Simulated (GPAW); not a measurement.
## Mn3ZnC (Pm-3m): the Mn K absorption edge

What does one-electron theory with a core hole give for the Mn K edge of Mn3ZnC (Pm-3m)?

Calculated with GPAW 26.7.0; X-ray absorption from dipole matrix elements to empty bands, plane-wave PAW LDA.

## 1. The starting structure

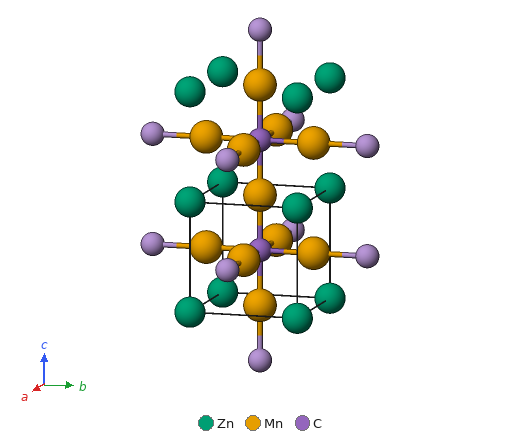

The starting structure, seen slightly off an axis (zinc teal, manganese orange, carbon purple). 1×1×2 cells are drawn. Some periodic images of atoms are drawn too.

As a file:

```cif
data_structure
_symmetry_space_group_name_H-M 'P 1'
_symmetry_Int_Tables_number 1
_cell_length_a 3.8755
_cell_length_b 3.8755
_cell_length_c 3.8755
_cell_angle_alpha 90.000
_cell_angle_beta 90.000
_cell_angle_gamma 90.000
_cell_volume 58.21
loop_
_atom_site_label
_atom_site_type_symbol
_atom_site_fract_x
_atom_site_fract_y
_atom_site_fract_z
_atom_site_occupancy
Zn1 Zn 0.00000 0.00000 0.00000 1
Mn2 Mn 0.50000 0.00000 0.50000 1
Mn3 Mn 0.50000 0.50000 0.00000 1
Mn4 Mn 0.00000 0.50000 0.50000 1
C5 C 0.50000 0.50000 0.50000 1
```

## 2. The field without a hole

A plain self-consistent run shows whether there is a gap and which moments survive; both decide the set-up of the core-hole run.

The input, scf.py:

```python
import numpy as np
from ase import Atoms
from ase.parallel import parprint, paropen
from gpaw import GPAW, PW, FermiDirac, Mixer, MixerDif, setup_paths
from gpaw.test import gen
setup_paths.insert(0, '.')
gen('Mn', name='nch1s', xcname='LDA', corehole=(1, 0, 0), write_xml=True)
from gpaw.mpi import world
world.barrier()

atoms = Atoms('ZnMn3C',
    cell=[[3.875537, 0, 0],
     [0, 3.875537, 0],
     [0, 0, 3.875537]],
    scaled_positions=[[0, 0, 0],
     [0.5, 0, 0.5],
     [0.5, 0.5, 0],
     [0, 0.5, 0.5],
     [0.5, 0.5, 0.5]],
    magmoms=[0.0, 4.0, 4.0, 4.0, 0.0],
    pbc=True)
atoms.calc = calc = GPAW(legacy_gpaw=True, mode=PW(430), xc='LDA', setups={1: 'nch1s'},
    kpts={'size': (7, 7, 7), 'gamma': True}, occupations=FermiDirac(0.05),
    charge=0, mixer=MixerDif(0.05, 8, 50), maxiter=150,
    convergence={'density': 0.0001}, txt='scf.txt')
energy = atoms.get_potential_energy() + calc.get_reference_energy()
ef = calc.get_fermi_level()
out = dict(energy=energy, fermi=ef, forces=atoms.get_forces().tolist(), magmoms=atoms.get_magnetic_moments().tolist())
parprint(f'all-electron energy {energy:.4f} eV, Fermi level {ef:.4f} eV')
ev = np.array([[calc.get_eigenvalues(k, s) for k in range(len(calc.get_ibz_k_points()))] for s in range(calc.get_number_of_spins())])
out['homo'], out['lumo'], out['counts'] = ev[ev < ef].max(), ev[ev > ef].min(), sorted(set((ev < ef).sum((0, 2)).tolist()))
out['filled'] = (ev[:, 0] < ef).sum(1).tolist()
import json
with paropen('out.json', 'w') as f:
    json.dump(out, f)
```

Run with:

```
OMP_NUM_THREADS=1 mpirun -n 4 gpaw python scf.py
```

Numbers of over 12 decimals in the logs are rounded to 6 here.

What it wrote:

```text
Input parameters:
  convergence: {density: 0.0001}
  kpts: {gamma: True,
         size: (7, 7, 7)}
  maxiter: 150
  mixer: {backend: pulay,
          beta: 0.05,
          method: difference,
          nmaxold: 8,
          weight: 50}
  mode: {ecut: 430.0,
         name: pw}
  occupations: {fixmagmom: False,
                name: fermi-dirac,
                width: 0.05}
  setups: {1: nch1s}

Initialize ...

[... PAW data sets ...]

Reference energy: -144173.120164  # eV

Spin-polarized calculation.
Initial magnetic moment: 12.000000

[... convergence settings ...]
Symmetries present (total): 16
  [... symmetry matrices ...]

343 k-points: 7 x 7 x 7 Monkhorst-Pack grid
40 k-points in the irreducible part of the Brillouin zone
       k-points in crystal coordinates                weights
   0:     0.00000000    0.00000000    0.00000000          1/343
   1:     0.00000000    0.14285714    0.00000000          2/343
   2:     0.00000000    0.28571429    0.00000000          2/343
   3:     0.00000000    0.42857143    0.00000000          2/343
   4:     0.14285714    0.00000000    0.00000000          4/343
   5:     0.14285714    0.00000000    0.14285714          4/343
   6:     0.14285714    0.14285714    0.00000000          8/343
   7:     0.14285714    0.14285714    0.14285714          8/343
   8:     0.14285714    0.28571429    0.00000000          8/343
   9:     0.14285714    0.28571429    0.14285714          8/343
          ...
  39:     0.42857143    0.42857143    0.42857143          8/343

Wave functions: Plane wave expansion
  Cutoff energy: 430.000 eV
  Number of coefficients (min, max): 1151, 1189
  Pulay-stress correction: 0.000000 eV/Ang^3 (de/decut=0.000000)
  Using FFTW library
  Wavefunction extrapolation:
    Improved wavefunction reuse through dual PAW basis

Occupation numbers: Fermi-Dirac:
  width: 0.0500  # eV

Eigensolver
   Davidson(niter=2)

Densities:
  Coarse grid: 20*20*20 grid
  Fine grid: 40*40*40 grid
  Total Charge: 0.000000

Density mixing:
  Method: difference
  Backend: pulay
  Linear mixing parameter: 0.05
  old densities: 8
  Width of damping distribution: 1.1
  Damping of long wavelength oscillations: 50

[... Hamiltonian set-up ...]
Number of atoms: 5
Number of atomic orbitals: 52
Number of bands in calculation: 48
Number of valence electrons: 61
Bands to converge: occupied

... initialized

Initializing position-dependent things.

Density initialized from atomic densities
Creating initial wave functions:
  48 bands from LCAO basis set

Positions:
   0 Zn     0.000000    0.000000    0.000000    ( 0.0000,  0.0000,  0.0000)
   1 Mn     1.937769    0.000000    1.937769    ( 0.0000,  0.0000,  4.0000)
   2 Mn     1.937769    1.937769    0.000000    ( 0.0000,  0.0000,  4.0000)
   3 Mn     0.000000    1.937769    1.937769    ( 0.0000,  0.0000,  4.0000)
   4 C      1.937769    1.937769    1.937769    ( 0.0000,  0.0000,  0.0000)

Unit cell:
           periodic     x           y           z      points  spacing
  1. axis:    yes    3.875537    0.000000    0.000000    20     0.1938
  2. axis:    yes    0.000000    3.875537    0.000000    20     0.1938
  3. axis:    yes    0.000000    0.000000    3.875537    20     0.1938

  Lengths:   3.875537   3.875537   3.875537
  Angles:   90.000000  90.000000  90.000000

Effective grid spacing dv^(1/3) = 0.1938

iter:   1   -45.925618                   +12.0161
iter:   2   -45.651380   -0.78  -1.39    +9.9172
iter:   3   -44.361084   -1.22  -1.48    +7.2026
iter:   4   -44.212816   -1.85  -1.76    +6.9918
iter:   5   -44.202999   -2.95  -1.87    +6.7565
iter:   6   -44.246429   -2.97  -2.10    +6.5803
iter:   7   -44.214092   -3.40  -2.56    +6.5488
iter:   8   -44.211257   -3.93  -2.67    +6.4928
iter:   9   -44.212836c  -3.63  -2.76    +6.4612
iter:  10   -44.214135c  -4.60  -3.20    +6.4294
iter:  11   -44.210143c  -4.23  -3.19    +6.3797
iter:  12   -44.210186c  -5.73  -3.62    +6.3646
iter:  13   -44.211844c  -4.77  -3.43    +6.3826
iter:  14   -44.211977c  -5.23  -3.50    +6.3403
iter:  15   -44.210298c  -4.49  -3.14    +6.4232
iter:  16   -44.210565c  -5.79  -3.87    +6.4713
iter:  17   -44.209746c  -5.15  -4.03c   +6.3804
iter:  18   -44.209278c  -5.72  -4.48c   +6.3291
iter:  19   -44.209083c  -5.46  -3.97    +6.3143
iter:  20   -44.209084c  -6.96  -3.73    +6.3156
iter:  21   -44.209081c  -8.01c -3.83    +6.3152
iter:  22   -44.209110c  -6.35  -3.84    +6.3178
iter:  23   -44.209051c  -7.19  -4.35c   +6.3125
iter:  24   -44.209343c  -6.32  -4.19c   +6.3384
iter:  25   -44.209824c  -5.91  -4.69c   +6.3869
iter:  26   -44.209515c  -6.30  -4.23c   +6.3576
iter:  27   -44.209306c  -6.54  -4.82c   +6.3377
iter:  28   -44.209324c  -8.22c -4.12c   +6.3379

Converged after 28 iterations.

Dipole moment: (-0.000000, -0.000000, -0.000000) |e|*Ang

Total magnetic moment: (0.000000, 0.000000, 6.337863)
Local magnetic moments:
   0 Zn ( 0.000000,  0.000000, -0.059206)
   1 Mn ( 0.000000,  0.000000,  2.092065)
   2 Mn ( 0.000000,  0.000000,  2.092061)
   3 Mn ( 0.000000,  0.000000,  2.092061)
   4 C  ( 0.000000,  0.000000, -0.083553)

Energy contributions relative to reference atoms: (reference = -144173.120164)

Kinetic:         +1.957144
Potential:       -1.195857
External:        +0.000000
XC:             -45.408651
Entropy (-ST):   -0.042591
Local:           +0.459336
SIC:             +0.000000
--------------------------
Free energy:    -44.230619
Extrapolated:   -44.209324

Spin contamination: 0.256191 electrons
Showing only first 2 kpts
                      Up                     Down
 Kpt  Band  Eigenvalues  Occupancy  Eigenvalues  Occupancy
  0    28      7.19213    1.00000      9.16250    0.00000
  0    29      7.19213    1.00000      9.31215    0.00000
  0    30      7.27717    1.00000      9.31215    0.00000
  0    31      7.27717    1.00000      9.31215    0.00000

  1    28      7.18534    1.00000      9.16233    0.00000
  1    29      7.18534    1.00000      9.21267    0.00000
  1    30      7.27631    1.00000      9.21267    0.00000
  1    31      7.37232    1.00000      9.25812    0.00000

Fermi level: 8.19628

No gap
No difference between direct/indirect transitions

Forces in eV/Ang:
  0 Zn    0.00000    0.00000    0.00000
  1 Mn    0.00000    0.00000    0.00000
  2 Mn    0.00000    0.00000   -0.00000
  3 Mn   -0.00000    0.00000    0.00000
  4 C     0.00000    0.00000    0.00000
Scalar-relativistic atomic LDA calculation for Mn (Manganese, Z=25)
Core hole in 1s state (1s occupation: 2.0)
600 radial gridpoints.
|------------------------------------------------|
|------------------------------------------------|
[... the atom generator's iteration count ...]

Energy contributions:
-------------------------
Kinetic:    +1167.899392
XC:           -49.721188
Potential:  -2274.145488
-------------------------
Total:      -1155.967283

state      eigenvalue         ekin         rmax
-----------------------------------------------
1s^2.0 :  -235.654231   306.862693        0.040
2s^2.0 :   -27.269400    55.338432        0.233
2p^6.0 :   -23.144030    54.021996        0.188
3s^2.0 :    -3.137901    11.952102        0.736
3p^6.0 :    -2.002579    10.379009        0.751
3d^5.0 :    -0.257567     6.192382        0.757
4s^2.0 :    -0.194105     1.112499        2.490
4p^0.0 :    -0.054042     0.531337        3.391
-----------------------------------------------
(units: Bohr and Hartree)

Generating PAW setup
Kinetic energy of the core from tauc = 1056.042781882896
Cutoffs:
rc(s)=2.410
rc(p)=2.420
rc(d)=2.150
rc(vbar)=2.350
rc(comp)=2.290
rc(nct)=2.420

Kinetic energy of the core states: 1048.534225
Charge: 0.0
Core electrons: 10.0
Valence electrons: 15.0
Pseudo-core charge: 0.000000
Shape function alpha=1.907
Pseudo-electron charge 4.612870
state    eigenvalue         norm
--------------------------------
3s(2) :    -3.137901     0.111894
4s(2) :    -0.194105     1.047649
3p(6) :    -2.002579     0.093479
4p(0) :    -0.054042     0.998675
3d(5) :    -0.257567     0.346582
*d    :     0.742433
--------------------------------

Diagonalizing with gridspacing h=0.050

state   all-electron     PAW
-------------------------------
3s:      -3.137901    -3.138225
3p:      -2.002579    -2.003494
3d:      -0.257567    -0.258868
*f:                    0.069536
-------------------------------
all-electron energy -144217.3295 eV, Fermi level 8.1963 eV
```

Run time: 46 s. Hardware: 4 MPI ranks of Intel Xeon Platinum 8559C (Emerald Rapids), shared host; peak memory 0.3 GiB; 3 min of CPU time.

The mesh shows no gap, so the system is treated as a metal and the core electron is put at the Fermi level (neutral cell).

Site moments (μB): -0.06, 2.09, 2.09, 2.09, -0.08.

## 3. Spectrum without a core hole, Mn atom 2

Without a hole the spectrum is the empty density of states of the right symmetry on the absorber, weighted by matrix elements. It needs only the small cell and serves as the baseline. The data set with a hole of occupation 0 only carries the core orbital.

The absorber has 2 C at 1.94 Å (linear, site symmetry 4/mmm).

The input, xas.py:

```python
import numpy as np
from ase import Atoms
from ase.parallel import parprint, paropen
from gpaw import GPAW, PW, FermiDirac, Mixer, MixerDif, setup_paths
from gpaw.test import gen
setup_paths.insert(0, '.')
gen('Mn', name='nch1s', xcname='LDA', corehole=(1, 0, 0), write_xml=True)
from gpaw.mpi import world
world.barrier()

atoms = Atoms('ZnMn3C',
    cell=[[3.875537, 0, 0],
     [0, 3.875537, 0],
     [0, 0, 3.875537]],
    scaled_positions=[[0, 0, 0],
     [0.5, 0, 0.5],
     [0.5, 0.5, 0],
     [0, 0.5, 0.5],
     [0.5, 0.5, 0.5]],
    magmoms=[0.0, 4.0, 4.0, 4.0, 0.0],
    pbc=True)
atoms.calc = calc = GPAW(legacy_gpaw=True, mode=PW(430), xc='LDA', setups={1: 'nch1s'},
    kpts={'size': (9, 9, 9), 'gamma': True}, occupations=FermiDirac(0.1),
    charge=0, mixer=MixerDif(0.05, 8, 50), maxiter=150,
    convergence={'density': 0.0001}, txt='scf.txt')
energy = atoms.get_potential_energy() + calc.get_reference_energy()
ef = calc.get_fermi_level()
out = dict(energy=energy, fermi=ef, forces=atoms.get_forces().tolist(), magmoms=atoms.get_magnetic_moments().tolist())
parprint(f'all-electron energy {energy:.4f} eV, Fermi level {ef:.4f} eV')
ev = np.array([[calc.get_eigenvalues(k, s) for k in range(len(calc.get_ibz_k_points()))] for s in range(calc.get_number_of_spins())])
out['homo'], out['lumo'], out['counts'] = ev[ev < ef].max(), ev[ev > ef].min(), sorted(set((ev < ef).sum((0, 2)).tolist()))
out['filled'] = (ev[:, 0] < ef).sum(1).tolist()

from ase.units import Ha
from gpaw.xas import dipole_matrix_elements
nb = int(calc.get_number_of_electrons() / 2) + 53
top = nb
nscf = calc.fixed_density(kpts={'size': (5, 5, 5), 'gamma': True},
    convergence={'eigenstates': 1.0}, txt='nscf.txt')
nscf.diagonalize_full_hamiltonian(nbands=nb)
cell = atoms.cell.array
ops = [cell.T @ U.T @ np.linalg.inv(cell.T) for U in nscf.wfs.kd.symmetry.op_scc]
E = np.arange(-25, 34, 0.1)
fwhm = np.interp(E, [4, 25], [1.16, 3.5])
Y, X, zero, highest = 0, 0, 1e9, 1e9
for spin in range(nscf.get_number_of_spins()):
    wfs = nscf.wfs
    A = dipole_matrix_elements(wfs.setups[1])
    eps = np.zeros((wfs.kd.nibzkpts, nb))
    d = np.zeros((3, A.shape[1], wfs.kd.nibzkpts, nb), complex)
    for kpt in wfs.kpt_u:
        if kpt.s == spin and 1 in kpt.P_ani:
            eps[kpt.k] = kpt.eps_n * Ha
            d[:, :, kpt.k] = (kpt.weight * wfs.nspins / 2) ** 0.5 * np.inner(A, kpt.P_ani[1])
    world.sum(eps)
    world.sum(d)
    T = np.einsum('amkn,bmkn->abkn', d, d.conj()).real
    T = sum(np.einsum('ai,ijkn,bj->abkn', R, T, R) for R in ops) / len(ops)
    empty = eps > ef
    zero, highest = min(zero, eps[empty].min()), min(highest, eps[:, top - 1].min())
    lines = [(eps, T, empty)] if spin == 0 else lines + [(eps, T, empty)]
for eps, T, empty in lines:
    f = np.einsum('aakn->akn', T).reshape(3, -1)
    x = eps.ravel() - zero
    w = np.interp(x, E, fwhm) / 2.35482
    g = np.exp(-0.5 * ((E[:, None] - x) / w) ** 2) / (w * (2 * np.pi) ** 0.5)
    Y = Y + (f * empty.ravel()) @ g.T
    X = X + (f * ~empty.ravel()) @ g.T
out.update(E=E.round(2).tolist(), xas=Y.tolist(), xes=X.tolist(), zero=zero, valid=highest - zero, nk=len(eps), nb=nb)
for i in range(0, len(E), 10):
    parprint(f'{E[i]:7.2f}', *(f'{v:10.3e}' for v in Y[:, i]))
import json
with paropen('out.json', 'w') as f:
    json.dump(out, f)
```

Run with:

```
OMP_NUM_THREADS=1 mpirun -n 4 gpaw python xas.py
```

What it wrote:

```text
Input parameters:
  convergence: {density: 0.0001}
  kpts: {gamma: True,
         size: (9, 9, 9)}
  maxiter: 150
  mixer: {backend: pulay,
          beta: 0.05,
          method: difference,
          nmaxold: 8,
          weight: 50}
  mode: {ecut: 430.0,
         name: pw}
  occupations: {fixmagmom: False,
                name: fermi-dirac,
                width: 0.1}
  setups: {1: nch1s}

Initialize ...

[...]
3s:      -3.137901    -3.138225
3p:      -2.002579    -2.003494
3d:      -0.257567    -0.258868
*f:                    0.069536
-------------------------------
all-electron energy -144217.3328 eV, Fermi level 8.1516 eV
 -25.00 2.580e-254 3.882e-254 2.580e-254
 -24.00 1.456e-244 2.187e-244 1.456e-244
 -23.00 5.244e-235 7.880e-235 5.244e-235
 -22.00 1.206e-225 1.816e-225 1.206e-225
[...]
32.00  4.720e-07  5.949e-07  4.720e-07
  33.00  4.767e-07  5.718e-07  4.767e-07
[key lines of the parts left out:]
Converged after 27 iterations.
Dipole moment: (-0.000000, -0.000000, -0.000000) |e|*Ang
Free energy:    -44.294089
Fermi level: 8.15163
```

Elapsed: 1.9 min, on 4 MPI ranks; peak memory 0.51 GiB; 7.6 min of CPU time.

The Mn K spectrum, Mn atom 2, no core hole (energy from the lowest empty level; intensity scaled to a mean of 1 over the first 20 eV):

| E (eV) | intensity |
| --- | --- |
| -2.0 | 0.00 |
| -0.5 | 0.07 |
| 1.0 | 0.46 |
| 2.5 | 0.39 |
| 4.0 | 0.44 |
| 5.5 | 0.62 |
| 7.0 | 0.45 |
| 8.5 | 1.07 |
| 10.0 | 1.63 |
| 11.5 | 1.10 |
| 13.0 | 1.11 |
| 14.5 | 1.36 |
| 16.0 | 1.42 |
| 17.5 | 1.38 |
| 19.0 | 1.59 |
| 20.5 | 1.68 |
| 22.0 | 1.47 |
| 23.5 | 1.28 |
| 25.0 | 1.15 |
| 26.5 | 1.14 |
| 28.0 | 1.15 |
| 29.5 | 1.07 |
| 31.0 | 1.03 |

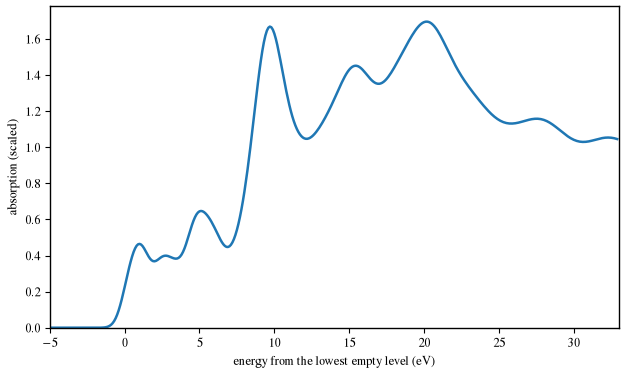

The Mn K edge, Mn atom 2, no core hole: main maxima at 9.7, 15.4 and 20.2 eV.

Main maxima below 30 eV (height): 1.0 eV (0.46), 5.1 eV (0.65), 9.7 eV (1.67), 15.4 eV (1.45), 20.2 eV (1.70) and 27.5 eV (1.16). A K edge sees empty p states. The weak features of the first eV are p character mixed into the empty d bands; the main 4p edge lies above them.

The same matrix elements for filled bands give the Mn K emission of Mn atom 2 (ground-state approximation; energy from the lowest empty level, largest value 1):

| E (eV) | emission |
| --- | --- |
| -24.0 | 0.00 |
| -22.5 | 0.00 |
| -21.0 | 0.00 |
| -19.5 | 0.00 |
| -18.0 | 0.00 |
| -16.5 | 0.00 |
| -15.0 | 0.00 |
| -13.5 | 0.01 |
| -12.0 | 0.40 |
| -10.5 | 0.18 |
| -9.0 | 0.00 |
| -7.5 | 0.17 |
| -6.0 | 0.48 |
| -4.5 | 0.99 |
| -3.0 | 0.68 |
| -1.5 | 0.68 |
| 0.0 | 0.12 |
| 1.5 | 0.00 |
| 3.0 | 0.00 |

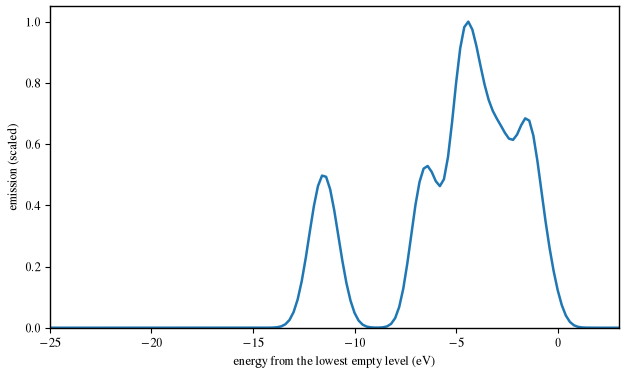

X-ray emission from the filled bands.

Emission maxima: -11.6 eV (0.50), -6.4 eV (0.53), -4.4 eV (1.00) and -1.6 eV (0.68).

## 4. Reference energy of the supercell

The photon energy needs a difference of total energies, so the cell and mesh of the coming hole run are first run without a hole.

scf.py, as its differences from that of step 2:

```diff
@@ -10,15 +10,30 @@
 
-atoms = Atoms('ZnMn3C',
-    cell=[[3.875537, 0, 0],
-     [0, 3.875537, 0],
-     [0, 0, 3.875537]],
+atoms = Atoms('Zn4Mn12C4',
+    cell=[[3.875537, 3.875537, 3.875537],
+     [-3.875537, 3.875537, -3.875537],
+     [-3.875537, 3.875537, 3.875537]],
     scaled_positions=[[0, 0, 0],
-     [0.5, 0, 0.5],
      [0.5, 0.5, 0],
      [0, 0.5, 0.5],
-     [0.5, 0.5, 0.5]],
-    magmoms=[0.0, 4.0, 4.0, 4.0, 0.0],
+     [0.5, 0, 0.5],
+     [0.25, 0.75, 0],
+     [0.75, 0.25, 0],
+     [0.25, 0.25, 0.5],
+     [0.75, 0.75, 0.5],
+     [0.5, 0.25, 0.75],
+     [0, 0.75, 0.75],
+     [0.5, 0.75, 0.25],
+     [0, 0.25, 0.25],
+     [0.25, 0, 0.25],
+     [0.75, 0.5, 0.25],
+     [0.25, 0.5, 0.75],
+     [0.75, 0, 0.75],
+     [0.5, 0, 0],
+     [0, 0.5, 0],
+     [0.5, 0.5, 0.5],
+     [0, 0, 0.5]],
+    magmoms=[0.0, 0.0, 0.0, 0.0, 4.0, 4.0, 4.0, 4.0, 4.0, 4.0, 4.0, 4.0, 4.0, 4.0, 4.0, 4.0, 0.0, 0.0, 0.0, 0.0],
     pbc=True)
-atoms.calc = calc = GPAW(legacy_gpaw=True, mode=PW(430), xc='LDA', setups={1: 'nch1s'},
-    kpts={'size': (7, 7, 7), 'gamma': True}, occupations=FermiDirac(0.05),
+atoms.calc = calc = GPAW(legacy_gpaw=True, mode=PW(430), xc='LDA', setups={4: 'nch1s'},
+    kpts={'size': (3, 3, 3), 'gamma': True}, occupations=FermiDirac(0.1),
     charge=0, mixer=MixerDif(0.05, 8, 50), maxiter=150,
```

Run with:

```
OMP_NUM_THREADS=1 mpirun -n 4 gpaw python scf.py
```

What it wrote:

```text
Input parameters:
  convergence: {density: 0.0001}
  kpts: {gamma: True,
         size: (3, 3, 3)}
  maxiter: 150
  mixer: {backend: pulay,
          beta: 0.05,
          method: difference,
          nmaxold: 8,
          weight: 50}
  mode: {ecut: 430.0,
         name: pw}
  occupations: {fixmagmom: False,
                name: fermi-dirac,
                width: 0.1}
  setups: {4: nch1s}

Initialize ...

[...]
4s(2) :    -0.194105     1.047649
3p(6) :    -2.002579     0.093479
4p(0) :    -0.054042     0.998675
3d(5) :    -0.257567     0.346582
*d    :     0.742433
--------------------------------

Diagonalizing with gridspacing h=0.050

state   all-electron     PAW
-------------------------------
3s:      -3.137901    -3.138225
3p:      -2.002579    -2.003494
3d:      -0.257567    -0.258868
*f:                    0.069536
-------------------------------
all-electron energy -576869.3158 eV, Fermi level 8.1404 eV
[key lines of the parts left out:]
Converged after 33 iterations.
Dipole moment: (0.000000, -0.000000, 0.000000) |e|*Ang
Free energy:   -177.165571
Fermi level: 8.14036
```

Run time: 6.6 min. Hardware: 4 MPI ranks; peak memory 0.83 GiB; 26 min of CPU time.

Reference energy: -576869.316 eV with the cores included.

(Continued in part 2 of 2.)

[Banner, clock and machine lines of the logs are left out without a mark of their own.]

[Logs are printed without paths, hosts, clocks, repeated set-up lines and the standing remarks that a program may print on its own settings, such as how far it seeks lower states.]

[Hosts, paths, dates, database ids (printed as entryN), source tags and the programs' standing remarks are cut or masked in the printed files.]

[Lists of maxima count a maximum above −3 eV only where it reaches 4 % of the highest in the window and stands out from its surroundings by 2 % of it (1.5 % where it reaches 55 %); shoulders and weaker maxima are passed over, and of the rest the first, up to two pre-edge ones and the few strongest are named.]
